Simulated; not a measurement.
SrCu$_{2}$Ge$_{2}$. A set of calculations on one system.

Space group I4/mmm; the calculation finds a residual pressure of about 2 GPa at this fixed cell. The cell comes from a database of computed structures, not from a measurement.

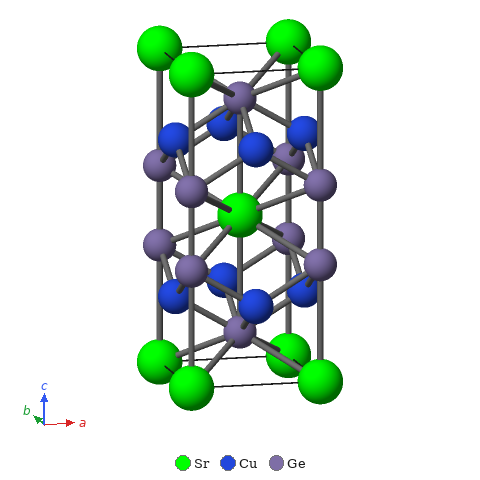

The conventional cell.

```cif
data_structure
_symmetry_space_group_name_H-M 'P 1'
_symmetry_Int_Tables_number 1
_cell_length_a 4.2425
_cell_length_b 4.2425
_cell_length_c 10.2334
_cell_angle_alpha 90.000
_cell_angle_beta 90.000
_cell_angle_gamma 90.000
_cell_volume 184.19
loop_
_atom_site_label
_atom_site_type_symbol
_atom_site_fract_x
_atom_site_fract_y
_atom_site_fract_z
_atom_site_occupancy
Sr1 Sr 0.00000 0.00000 0.00000 1
Sr2 Sr 0.50000 0.50000 0.50000 1
Cu1 Cu 0.50000 0.00000 0.25000 1
Cu2 Cu 0.00000 0.50000 0.75000 1
Cu3 Cu 0.00000 0.50000 0.25000 1
Cu4 Cu 0.50000 0.00000 0.75000 1
Ge1 Ge 0.50000 0.50000 0.12698 1
Ge2 Ge 0.00000 0.00000 0.62698 1
Ge3 Ge 0.00000 0.00000 0.37302 1
Ge4 Ge 0.50000 0.50000 0.87302 1
```

All numbers below come from an electronic-structure code, DFT PBE, scalar-relativistic, plane waves, PAW.

Core electrons are frozen (PAW), so the maps are meaningful between the atoms, not at the nuclei.

Part 1: Bonding charge

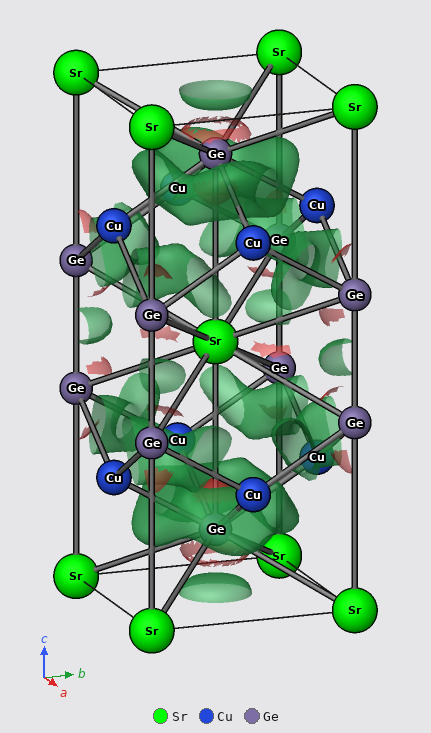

Bonding charge density, ρ(crystal) − Σ ρ(neutral atoms): green surfaces at +0.03 and red ones at −0.03 e/Å³, in the conventional cell seen slightly off an axis (the regions close to the nuclei are left out). Cores are masked to 1.0 Å (Sr), 0.9 Å (Cu) and 0.8 Å (Ge).

Question: What does the deformation density say about the bonding?

Answer: Cu–Ge (2.47 Å): Δρ is +0.06 e/Å³ at the midpoint. Ge–Ge (2.60 Å): Δρ is +0.07 e/Å³ at the midpoint. Cu–Cu (3.00 Å): Δρ is +0.03 e/Å³ at the midpoint. Ge–Sr (3.27 Å): Δρ is about zero at the midpoint. Over the whole cell, outside the masked cores, the largest gain, 0.07 e/Å³, lies 1.3 Å from a germanium nucleus, and the largest loss lies at the edge of the masked core of Ge. In all about 0.20 e an atom is rearranged against the free atoms. Bader charges: Sr +1.31, Cu −0.18 and Ge −0.48 e. Among metals such charges hang on how the charge between the atoms is shared out.

Part 2: Moving an atom

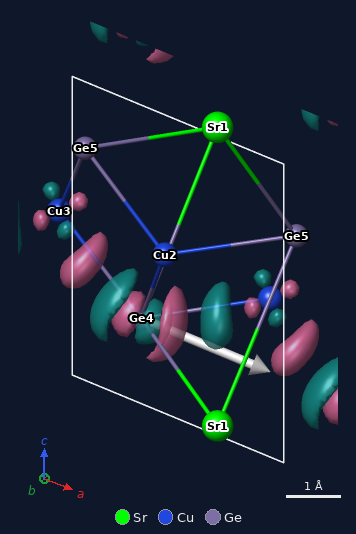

Ge4 was moved by 0.05 Å along [1 0 0] in the axes of the cell drawn (arrow, not to scale). Change of the density less the rigid motion of the neutral atom's own density: teal surfaces at +0.004 and pink ones at −0.004 e/Å³, in the cell of the calculation (origin moved) seen along the b axis.

Question: How do the electrons respond beyond following the atom?

Answer: About 0.03 e is rearranged in the cell. Outside the cores the largest gain, 0.007 e/Å³, lies 1.0 Å from a copper nucleus and 1.4 Å from a germanium one, and the largest loss, 0.007 e/Å³, lies 1.0 Å from a copper nucleus and 1.5 Å from a germanium one.

Question: What restoring force does the calculation give for this move?

Answer: The force on it changes by 0.35 eV/Å along the move, against it: a stiffness of about 6.9 eV/Å² for this sublattice shift.

Part 3: Taking out a sublattice

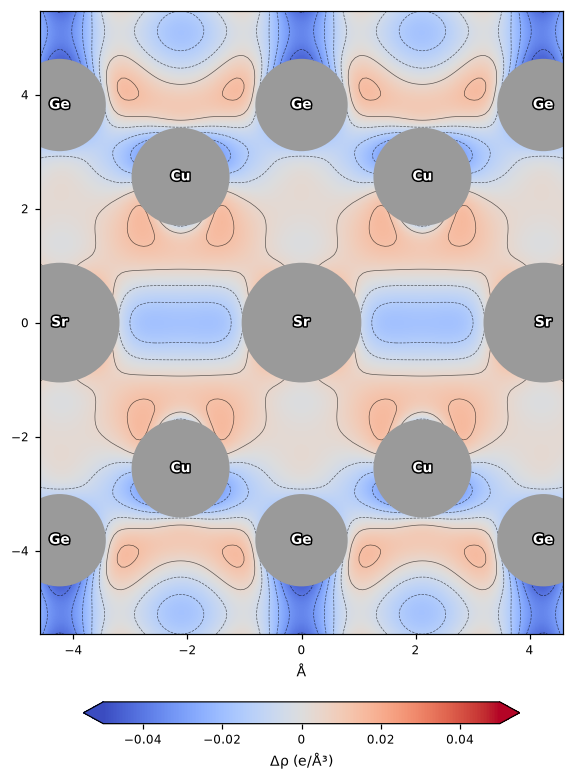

Density of the crystal less the densities of its Sr sublattice and of the rest (Cu and Ge), each computed alone with the atoms in place (the rest with spin, the Sr sublattice without): a map on the (010) plane of the conventional cell, with grey discs over the atomic cores. Cores are masked to 1.0 Å (Sr), 0.9 Å (Cu) and 0.8 Å (Ge).

Question: How does charge move when the Sr sublattice is put in?

Answer: Over the whole cell, outside the masked cores, the largest gain, 0.019 e/Å³, lies 1.2 Å from a germanium nucleus, and the largest loss lies at the edge of the masked core of Ge. About 0.4 e is rearranged for each Sr atom. By Bader's partition Sr carries +1.31 e, so it gives electrons to the rest. Among metals such charges hang on how the charge between the atoms is shared out.

Question: How much energy binds the Sr sublattice to the rest, with both frozen?

Answer: E(crystal) − E(Sr sublattice) − E(rest) is −3.9 eV for each Sr atom (negative: bound). The references are the frozen sublattices, not the elements, so this isn't a formation energy. A moment in a sublattice run without spin would make it less negative.

Part 4: Change of volume

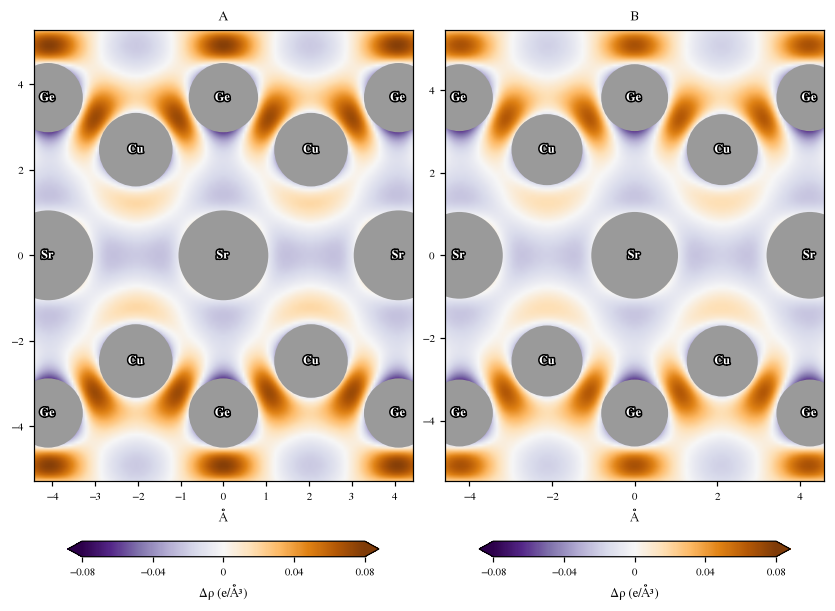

SrCu$_{2}$Ge$_{2}$: deformation density on the (100) plane of the conventional cell at two volumes, with the same fractional coordinates and one colour scale. Grey discs cover the cores. Panel A has 90 % of the volume of panel B.

Question: How do bonds, bonding charge and pressure respond to this change of volume?

Answer: From B to A, Cu–Ge goes from 2.47 to 2.38 Å, and Δρ at its midpoint from +0.06 to +0.07 e/Å³. From B to A, Ge–Ge goes from 2.60 to 2.51 Å, and Δρ at its midpoint from +0.07 to +0.08 e/Å³. The pressure is 2 GPa in B and 13 GPa in A. The rearranged charge is 0.20 e an atom in B and 0.20 e in A. The scaled cell isn't relaxed: forces reach 0.4 eV/Å.

Part 5: Putting it together

The two pressures give a mean stiffness −ΔP/Δln V of about 106 GPa over this range, with the atoms held at their fractional positions.

Cost: 5 timed runs behind this needed 6.3 s to 2.4 min of wall time each (median 62 s), on 2 threads of Arm Neoverse N1. Launch command: `dft run input.yaml --threads 2 --pin off --max-ram 4096MiB --backend cpu --events-out ev --progress --plain --runs-dir out`. The hosts were shared, so the times are rough. The program was a development build.
